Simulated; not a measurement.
Run report: C, geometry relaxation

The run: geometry relaxation of C (slab, 8 atoms in the cell). Method and program: DFT PBE+D3(BJ), scalar-relativistic, plane waves, PAW, no spin polarisation.

The structure derives from a Materials Project entry.

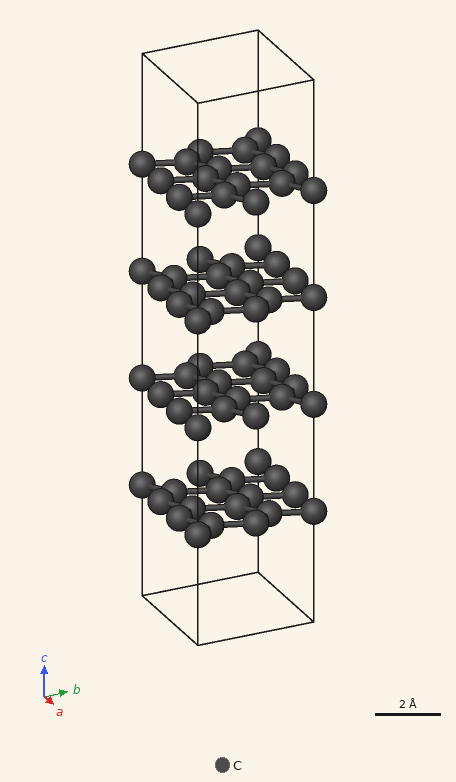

Fig. 1: The starting structure (ball-and-stick view of the 3 × 2 repeat of the cell, with the vacuum cut short, seen slightly off an axis).

## Input
```yaml
crystal:
  lattice:
    - [2.4651426039, 0.0, 0.0]
    - [-1.232571302, 2.134876119, 0.0]
    - [0.0, 0.0, 46.2325189376]
  atoms:
    - { symbol: C, position: [0.0, 0.0, 0.390234219] }
    - { symbol: C, position: [0.6666666667, 0.3333333333, 0.3902256195] }
    - { symbol: C, position: [0.0, 0.0, 0.4634532299] }
    - { symbol: C, position: [0.3333333333, 0.6666666667, 0.4634553345] }
    - { symbol: C, position: [0.0, 0.0, 0.5365467701] }
    - { symbol: C, position: [0.6666666667, 0.3333333333, 0.5365446655] }
    - { symbol: C, position: [0.0, 0.0, 0.609765781] }
    - { symbol: C, position: [0.3333333333, 0.6666666667, 0.6097743805] }
  periodic: [true, true, false]
basis:
  ecutwfc: 420
kpoints:
  mp_grid: { grid: [18, 18, 1] }
hamiltonian:
  xc: pbe
  dispersion: d3bj
scf:
  occupations: { method: gaussian, width: 0.1 }
output:
  forces: true
  stress: true
  eigenvalues: true
  write_density: true
  write_potential: true
  elf: true
  volumetric_format: npy
relax:
  adjacent_minimum: "off"
  f_tol: 0.0015
  max_steps: 50
  cell: { stress_2d_tol: 0.005 }
```

Hardware: 2 threads of AMD EPYC (Zen 5), 64 GiB of memory available, shared host.

Launched with:
```bash
dft run input.yaml --threads 2 --pin off --max-ram 5120MiB --backend cpu --events-out ev --progress --plain --runs-dir out
```

## The program's output
```
Engine: dft, x86_64-unknown-linux-gnu
Pseudopotentials: kind: paw
Pseudopotential: C, paw, valence charge 4, recommended cutoff 420 eV (normal), C.paw
Functional definition: PBE
  parameter kappa = 0.804
  parameter beta = 0.06672455060314922
  exchange = pbe_x(kappa = kappa, mu = beta*pi^2/3)
  correlation = pbe_c(beta = beta)
Crystal: 8 atoms, lattice volume = 243.311 Å³
Basis set: ecut = 420 eV, 4577 PW (Γ), exchange–correlation on 36×36×640 points (8 copies of the dense FFT grid, shifted against one another)
Bands: 24, of which v1, the nominal top of the filled ones, is band 16 counted from 1 (15 counted from 0)
Symmetry: 12 space group operations
Space group: P-3m1 (ITA 164), of the structure as read, at distance tolerance 6.2e-5 Å
k-points: 37 of 324
Non-local potential: C, projectors of the file, l = 0: 2, l = 1: 2, l = 2: 1
PAW form: soft (Blöchl's): semilocal exchange-correlation on the pseudo side does not see the compensation charge
PAW one-centre angular grid: C, 110 points (default); XC on 64 Gauss nodes
Initial density: superposition of atomic densities (neutral atoms: chi_scale 0, normalization atom), corrected by the library's trained network
Initial wavefunctions: pseudopotential atomic-orbital guess
Functional: x = pbe(κ = 0.804, μ = 0.2195149727645171), c = pbe(β = 0.06672455060314922)
SCF iter   1: F=—  HF=-2008.556845 eV  |F-HF|=—  |Δ(HF+E_count)|=         —  Δρ=1.69e-3  dr2=7.56e-3  ethr=1.77e-3  ⟨swp⟩=16.8  Hψ=8470  notcnv=0  defer=1
preconditioner: auto → LDOS  [metal: Δε(μ)=0.037 eV  Ē_g=15.136 eV  σ=0.100 eV  W_gap=0.20  n_scr=28 (ndim 8)  ℏωp=13.5 eV  f_vac=0.698  D(μ)=0.27/eV (n_scr^D=6)  β→1.0]
SCF iter   2: F=—  HF=-2008.557960 eV  |F-HF|=—  |Δ(HF+E_count)|=   1.11e-3  Δρ=7.08e-4  dr2=3.35e-3  ethr=2.36e-5  ⟨swp⟩=3.6  Hψ=2424  notcnv=0  defer=76
SCF iter   3: F=—  HF=-2008.557085 eV  |F-HF|=—  |Δ(HF+E_count)|=   8.75e-4  Δρ=2.79e-4  dr2=5.95e-4  ethr=1.05e-5  ⟨swp⟩=2.7  Hψ=1609  notcnv=0  defer=76
SCF iter   4: F=—  HF=-2008.556956 eV  |F-HF|=—  |Δ(HF+E_count)|=   1.29e-4  Δρ=6.38e-5  dr2=1.07e-5  ethr=1.86e-6  ⟨swp⟩=3.1  Hψ=1458  notcnv=0  defer=76
SCF iter   5: F=—  HF=-2008.556994 eV  |F-HF|=—  |Δ(HF+E_count)|=   3.82e-5  Δρ=1.76e-5  dr2=1.37e-6  ethr=3.34e-8  ⟨swp⟩=2.9  Hψ=1711  notcnv=0  defer=75
iter 6 did not close the SCF: its close was put off until two iterations running show no level that it waits for move by more than its bar (scf_convergence_deferred on its scf_iter line)
SCF iter   6: F=-2008.556995 eV  HF=-2008.556995 eV  |F-HF|=1.45e-7  |Δ(HF+E_count)|=   1.49e-7  Δρ=3.55e-6  dr2=1.87e-8  ethr=3.13e-10  ⟨swp⟩=28.2  Hψ=11814  notcnv=0
iter 7 did not close the SCF: its close was put off until two iterations running show no level that it waits for move by more than its bar (scf_convergence_deferred on its scf_iter line)
SCF iter   7: F=-2008.556995 eV  HF=-2008.556995 eV  |F-HF|=1.02e-8  |Δ(HF+E_count)|=   1.37e-7  Δρ=1.57e-6  dr2=4.57e-9  ethr=5.84e-11  ⟨swp⟩=15.6  Hψ=7667  notcnv=0
iter 8 did not close the SCF: its close was put off until two iterations running show no level that it waits for move by more than its bar (scf_convergence_deferred on its scf_iter line)
SCF iter   8: F=-2008.556995 eV  HF=-2008.556995 eV  |F-HF|=1.13e-10  |Δ(HF+E_count)|=   1.18e-8  Δρ=4.87e-7  dr2=6.62e-10  ethr=1.43e-11  ⟨swp⟩=12.4  Hψ=6785  notcnv=0
SCF iter   9: F=-2008.556995 eV  HF=-2008.556995 eV  |F-HF|=1.41e-11  |Δ(HF+E_count)|=  2.42e-10  Δρ=1.05e-7  dr2=2.43e-11  ethr=2.07e-12  ⟨swp⟩=8.3  Hψ=5819  notcnv=0
SCF 1 converged in 9 iterations: F = -2008.556995 eV  dr2 = 2.43e-11
  greatest PAW one-centre occupation: 0.673 electrons in one spin orbital (limit 2), on the C atom at site 4 (counted from 0), in its partial waves of l = 0
relax step   1: F+E_penalty+E_count = -2008.55699473 eV  Δ(F+E_penalty+E_count) = +0.000e0 eV  max|allowed force component| = 1.274e-3 eV/Å  Δτ_max = 0.0000 Å  P = -0.002 N/m  Ω = 243.311 Å³  fix = [c, alpha, beta]  reactions: c +0.000 N/m  (9 SCF iters, dr2 threshold 1.00e-7 eV, accepted)
Initial density: handed on by an earlier stage of this run
Initial wavefunctions: pseudopotential atomic-orbital guess (no wavefunctions were taken with the density)
iter 1 solved again at ethr=3.16e-7 eV; its pass at ethr=3.10e-3 eV (dr2=1.01e-4 eV) is discarded
SCF iter   1: F=—  HF=-2008.556988 eV  |F-HF|=—  |Δ(HF+E_count)|=         —  Δρ=8.85e-7  dr2=5.89e-10  ethr=3.16e-7  ⟨swp⟩=6.1  Hψ=11984  notcnv=0
eigensolver tolerance schedule: the retry pair's looser diagonalisation over-reported the residual by 171806.62 of it (diagonalisation noise at an unbounded share of the residual, at the tolerance the schedule requests for it); recorded, not acted on — ethr = c·dr2/N_el stays at c = 1.0e-1
preconditioner: auto → LDOS  [metal: Δε(μ)=0.019 eV  Ē_g=15.103 eV  σ=0.100 eV  W_gap=0.11  n_scr=28 (ndim 8)  ℏωp=13.5 eV  f_vac=0.698  D(μ)=0.28/eV (n_scr^D=6)  β→1.0]
SCF iter   2: F=—  HF=-2008.556995 eV  |F-HF|=—  |Δ(HF+E_count)|=   6.85e-6  Δρ=9.03e-7  dr2=1.00e-9  ethr=1.84e-12  ⟨swp⟩=6.2  Hψ=3509  notcnv=0
SCF iter   3: F=—  HF=-2008.556995 eV  |F-HF|=—  |Δ(HF+E_count)|=   1.40e-9  Δρ=4.82e-7  dr2=1.40e-10  ethr=1.84e-12  ⟨swp⟩=2.8  Hψ=1567  notcnv=0
SCF iter   4: F=—  HF=-2008.556995 eV  |F-HF|=—  |Δ(HF+E_count)|=  4.89e-10  Δρ=3.56e-7  dr2=9.07e-11  ethr=4.38e-13 (applied; sched 1.00e-12)  ⟨swp⟩=2.3  Hψ=1366  notcnv=0
SCF iter   5: F=—  HF=-2008.556995 eV  |F-HF|=—  |Δ(HF+E_count)|=  2.49e-10  Δρ=6.91e-8  dr2=4.29e-12  ethr=2.83e-13 (applied; sched 1.00e-12)  ⟨swp⟩=2.6  Hψ=1594  notcnv=0
SCF iter   6: F=—  HF=-2008.556995 eV  |F-HF|=—  |Δ(HF+E_count)|=  4.12e-11  Δρ=3.32e-8  dr2=9.32e-13  ethr=1.34e-14 (applied; sched 1.00e-12)  ⟨swp⟩=3.8  Hψ=2271  notcnv=0  defer=1
SCF iter   7: F=—  HF=-2008.556995 eV  |F-HF|=—  |Δ(HF+E_count)|=  4.41e-11  Δρ=1.73e-8  dr2=2.19e-13  ethr=2.91e-15 (applied; sched 1.00e-12)  ⟨swp⟩=3.4  Hψ=1935  notcnv=0  defer=1
SCF iter   8: F=-2008.556995 eV  HF=-2008.556995 eV  |F-HF|=9.48e-11  |Δ(HF+E_count)|=  7.25e-11  Δρ=3.86e-9  dr2=1.22e-14  ethr=1.00e-12  ⟨swp⟩=12.0  Hψ=4886  notcnv=0
SCF 2 converged in 8 iterations: F = -2008.556995 eV  dr2 = 1.22e-14
relax step   2: F+E_penalty+E_count = -2008.55699473 eV  Δ(F+E_penalty+E_count) = -3.365e-11 eV  max|allowed force component| = 1.274e-3 eV/Å  Δτ_max = 0.0000 Å  P = -0.002 N/m  Ω = 243.311 Å³  fix = [c, alpha, beta]  reactions: c +0.000 N/m  stress off target by 2.01e-3 N/m on what of the cell is left free  SCF on the basis re-selected at this cell (its energy is not comparable with the rows above)  (8 SCF iters)
```

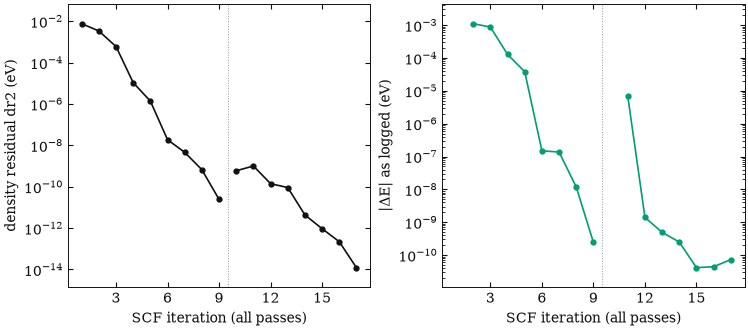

Fig. 2: Convergence of the self-consistent field: density residual dr2 and size of the energy change against the SCF iteration. The dotted lines part the SCF passes of the relaxation: geometry steps, rejected trials and re-solves on a re-selected basis. The passes take 9 and 8 iterations.

```
basis re-selected at this cell: Δ(F+E_penalty+E_count) = -3.365e-11 eV, ΔP = -0.000 N/m vs the last step (what re-selecting the basis moved, of the pressure what is left beyond the Pulay correction that the steps carried, after the strain that the cell walked since its last selection, with what the two solves' SCF thresholds leave and, on support functions, any second-order correction that the steps lacked; it is no measure of the basis error at this ecutwfc). This SCF's stress stands 2.01e-3 N/m from its target on what of the cell is left free (relax.cell.stress_2d_tol is 5.00e-3 N/m) and its largest allowed force component is 1.27e-3 eV/Å (relax.f_tol is 1.50e-3 eV/Å): within both
WARN: The output density's exchange-correlation potential varies sharply where the density is thin. Do not read a vacuum level from v_tot or v_xc, or from such a field of the output density. On a cell that repeats whose density bears no net charge and no dipole along the vacuum's axis use v_es (v_loc + v_h of the components); under efield.dipole_correction with no amplitude use v_es + v_field, which holds any external_charges[].barrier, or the levels of the report's work_function block, which leave it out; under a non-zero efield.amplitude the vacuum is tilted and has no level; on a cell that repeats and bears such a dipole with no correction it is tilted too, and efield.dipole_correction with no amplitude gives each side of its ramp a level where efield: is served; in a cell that repeats whose density bears a net charge (total_charge, or a fill off its count) it is curved and has none; of a slab under crystal.periodic whose density bears no net charge use v_es, which has a level on each side, short of where the two are joined; of another it falls or rises all the way out and has none; of a slab beside external_charges read slab_vacuum_level instead, which it has where they leave it neutral. The grid or the basis barely resolves most such structure, and the values can differ between equally converged runs; as a rule a tighter scf.convergence.dr2_threshold does not remove it. Where the density itself ripples (under the LDA too) a higher basis.ecutwfc lessens it. The files hold the spikes' plane waves up to the density's cutoff. Files: v_tot_of_output_density and the like, and their columns of v_z.tsv (output.write_potential); v_xc_of_output_density and the like, and their columns of v_comp_z.tsv (output.write_potential_components). Measured: with its Gaussian average of σ = 0.25 Å subtracted twice, the exchange-correlation potential is over 0.1 eV at 99 of the grid points where the equally averaged density (valence and model cores) is under 1e-3 e/Å³, and 0.291 eV at the most among them, at an averaged density of 1.4e-8 e/Å³. The input density's (outcome.potential() and, of a run that writes arrays, v_tot and v_xc) is over 0.1 eV, so measured, at 79 points of its own thin density, 0.251 eV at the most. See output.write_potential in the manual, Limitations
SCF converged after 8 iterations
Free energy (F): -2008.556995 eV
Harris-Foulkes:  -2008.556995 eV  (|F-HF|=9.48e-11)
Internal energy: -2008.555599 eV  (E = F + TS)
E sigma→0 (E₀):  -2008.556297 eV
Entropy (-TS):   -0.001396 eV (-0.174 meV/atom)
Fermi energy:    -4.280913 eV
--- Per-component energies (eV) ---
  E_band       = -429.166376
  E_kinetic    = 727.303599
  E_local      = -127430.819062  (includes V_loc(G=0)·N_el)
  E_nonlocal   = 218.413748
  E_hartree    = 63292.922837
  E_xc         = -384.032358
  E_vxc        = -475.480394  (∫ρ·V_xc dr)
  E_paw        = -794.753478  (= ΣΔE_a)
  E_vpaw       = -54.430005  (= ΣTr[D̂ρ^β])
  E_aug_tail   = 0.000061  (compensation charges beyond the density's cutoff)
  E_ewald      = 62363.501010
  E_disp       = -1.091955  (pairwise vdW)
  E_smearing   = -0.001396  (= −TS)
  E_closure    = 0.000000  (closes the sum)
  Σ components = -2008.556995   (vs F -2008.556995, Δ=0.00e0)
--- Forces (eV/Å), atoms counted from 1 ---
  atom   1  C     -0.00000000     0.00000000     0.00127369
  atom   2  C      0.00000000    -0.00000000    -0.00123138
  atom   3  C      0.00000000    -0.00000000    -0.00022170
  atom   4  C     -0.00000000     0.00000000     0.00021451
  atom   5  C     -0.00000000     0.00000000     0.00022170
  atom   6  C      0.00000000    -0.00000000    -0.00021451
  atom   7  C      0.00000000    -0.00000000    -0.00127369
  atom   8  C     -0.00000000     0.00000000     0.00123138
  max |Σ_I F_I| component: 1.11e-16 eV/Å
--- 2D stress c σ (N/m, compression-positive) ---
       -0.002012      -0.000000       0.000000
       -0.000000      -0.002012      -0.000000
        0.000000       0.000000       0.000000
  P = ½ c Tr σ = -0.0020 N/m
--- Band table (eV; the first three rows and the last of 37) ---
  k-point 0: bands = ["-23.9017", "-23.8348", "-23.7487", "-23.6736", "-12.6100", "-12.1817", "-11.6118", "-11.0927", "-7.3070", "-7.3070", "-7.3059", "-7.3059", "-7.2972", "-7.2972", "-7.2901", "-7.2901", "-0.7430 (-0.7432°)", "-0.6623 (-0.6628°)", "0.3096", "0.3974", "0.7903", "1.4507", "1.7362", "2.5002"]
  k-point 1: bands = ["-23.8282", "-23.7616", "-23.6759", "-23.6012", "-12.5209", "-12.0937", "-11.5254", "-11.0080", "-7.6075", "-7.6051", "-7.5952", "-7.5858", "-7.4652", "-7.4633", "-7.4538", "-7.4450", "-0.6450 (-0.6453°)", "-0.5636 (-0.5641°)", "0.4084", "0.4983", "0.8835", "1.5489", "1.8347", "2.5903"]
  k-point 2: bands = ["-23.6082", "-23.5426", "-23.4580", "-23.3843", "-12.2543", "-11.8306", "-11.2673", "-10.7550", "-8.4320", "-8.4261", "-8.4125", "-8.3987", "-7.8845", "-7.8810", "-7.8698", "-7.8583", "-0.3512 (-0.3515°)", "-0.2675 (-0.2680°)", "0.7044", "0.8012", "1.1635", "1.8429", "2.1302", "2.8596"]
  k-point 36: bands = ["-16.9367", "-16.8953", "-16.8673", "-16.8673", "-16.8595", "-16.8595", "-16.8412", "-16.7933", "-14.8350", "-14.8350", "-14.8269", "-14.8269", "-4.7775", "-4.4724", "-4.2905", "-4.2905", "-4.2714", "-4.2714", "-4.0804", "-3.7393", "6.0774", "6.0774", "6.5318", "6.5318"]
  ° read free of the cell's end (the report's vacuum.weakly_bound_levels)
--- Relaxed structure (1 steps of the walk, 1 accepted, 1 SCFs on fresh bases) ---
  F+E_penalty+E_count = -2008.55699473 eV   max|allowed force component| = 1.274e-3 eV/Å   (the final SCF, on the basis selected at the relaxed cell)
  cell:  # Å, volume = 243.3113 Å³
    - [2.4651426039411533, 2.8867473644263538e-11, 0.0]
    - [-1.2325713019955769, 2.134876118949926, 0.0]
    - [0.0, 0.0, 46.2325189376]
  atoms:
    - { symbol: C, position: [0.0, 0.0, 0.390234219] }
    - { symbol: C, position: [0.6666666666666667, 0.33333333333333326, 0.3902256195] }
    - { symbol: C, position: [0.0, 0.0, 0.4634532299] }
    - { symbol: C, position: [0.3333333333333333, 0.6666666666666667, 0.4634553344999999] }
    - { symbol: C, position: [0.0, 0.0, 0.5365467700999998] }
    - { symbol: C, position: [0.6666666666666667, 0.33333333333333326, 0.5365446655] }
    - { symbol: C, position: [0.0, 0.0, 0.6097657809999999] }
    - { symbol: C, position: [0.3333333333333333, 0.6666666666666667, 0.6097743804999999] }
```

## Trajectory as extended XYZ (Å, eV, eV/Å), 2 frames, from step=1 to step=2
```
8
Lattice="2.4651 0.0000 0.0000 -1.2326 2.1349 0.0000 0.0000 0.0000 46.2325" Properties=species:S:1:pos:R:3:forces:R:3 step=1 energy=-2008.55699
C     0.0000    0.0000   18.0415    0.0000   0.0000   0.0013
C     1.2326    0.7116   18.0411    0.0000   0.0000  -0.0012
C     0.0000    0.0000   21.4266    0.0000   0.0000  -0.0002
C     0.0000    1.4233   21.4267    0.0000   0.0000   0.0002
C     0.0000    0.0000   24.8059    0.0000   0.0000   0.0002
C     1.2326    0.7116   24.8058    0.0000   0.0000  -0.0002
C     0.0000    0.0000   28.1910    0.0000   0.0000  -0.0013
C     0.0000    1.4233   28.1914    0.0000   0.0000   0.0012
8
Lattice="2.4651 0.0000 0.0000 -1.2326 2.1349 0.0000 0.0000 0.0000 46.2325" Properties=species:S:1:pos:R:3:forces:R:3 step=2 energy=-2008.55699
C     0.0000    0.0000   18.0415    0.0000   0.0000   0.0013
C     1.2326    0.7116   18.0411    0.0000   0.0000  -0.0012
C     0.0000    0.0000   21.4266    0.0000   0.0000  -0.0002
C     0.0000    1.4233   21.4267    0.0000   0.0000   0.0002
C     0.0000    0.0000   24.8059    0.0000   0.0000   0.0002
C     1.2326    0.7116   24.8058    0.0000   0.0000  -0.0002
C     0.0000    0.0000   28.1910    0.0000   0.0000  -0.0013
C     0.0000    1.4233   28.1914    0.0000   0.0000   0.0012
```

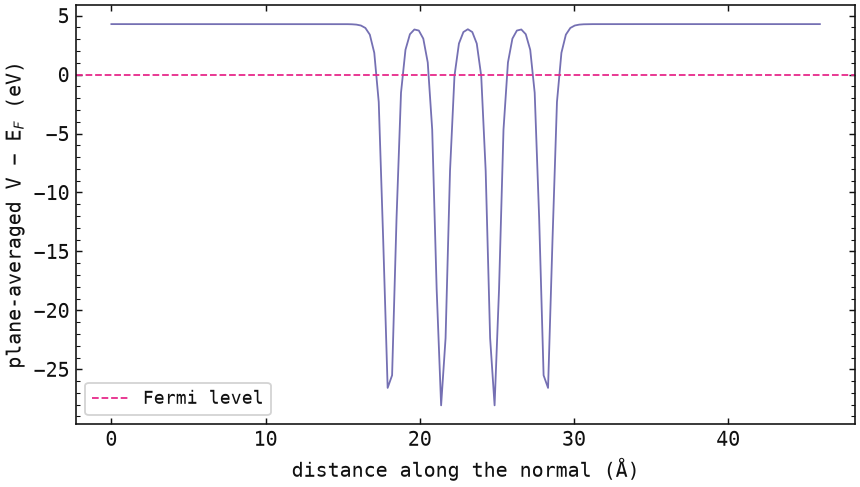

Fig. 3: Plane average of the electrostatic potential energy of an electron across the cell, from the Fermi level. The vacuum level lies 4.28 eV above the Fermi level.

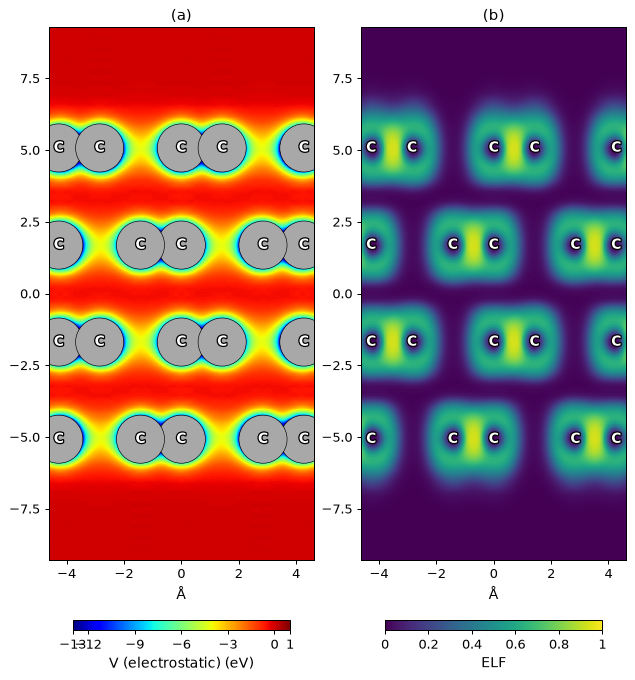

Fig. 4: (a) electrostatic potential energy of an electron; (b) electron localisation function on the (110) plane of the calculation cell, a cut from vacuum to vacuum. Grey discs, where drawn, cover atomic cores. Atoms in the plane: C. C–C (1.42 Å): the ELF peaks at about 0.95 between the atoms (a shared electron pair). Core electrons are frozen (PAW), so the fields are smoothed inside the atomic spheres.

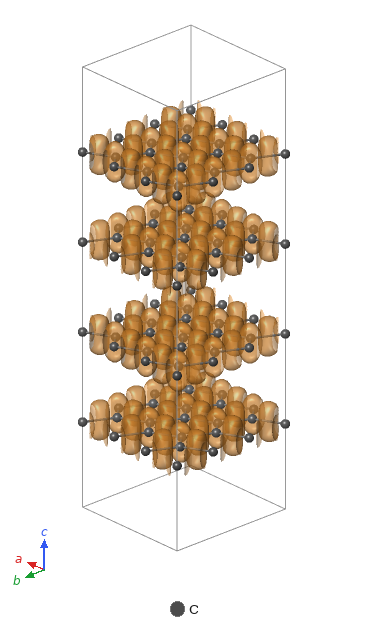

Fig. 5: Isosurface of the ELF at 0.75 (orange), seen at an oblique angle. Core shells and regions of very low density are left out. Sticks mark near contacts. The ELF exceeds this value in twelve regions between bonded C–C atoms (shared pairs), counted in one cell of 8 atoms. Counts are for one cell; the picture repeats the cell along the surface. Profiles from the grid: C–C (1.42 Å): the ELF peaks at about 0.95 between the atoms (localised, shared-pair bonding).

## Summary

| quantity | value |
| --- | --- |
| outcome | converged |
| electrons treated | 32 |
| free energy | −2008.5570 eV |
| work function, top face | 4.28 eV |
| work function, bottom face | 4.28 eV |
| Fermi energy | −4.281 eV |
| gap on the k-point mesh | 0.02 eV |
| final volume | 243.31 Å³ |
| work function (upper face) | 4.28 eV |
| largest force (length of the vector) at the end | 0.001 eV/Å |
| wall time | 6.9 s (CPU time 13 s) |
| peak memory | 0.64 GiB |

Warnings of the run: the exchange-correlation potential is rough where the density is thin.
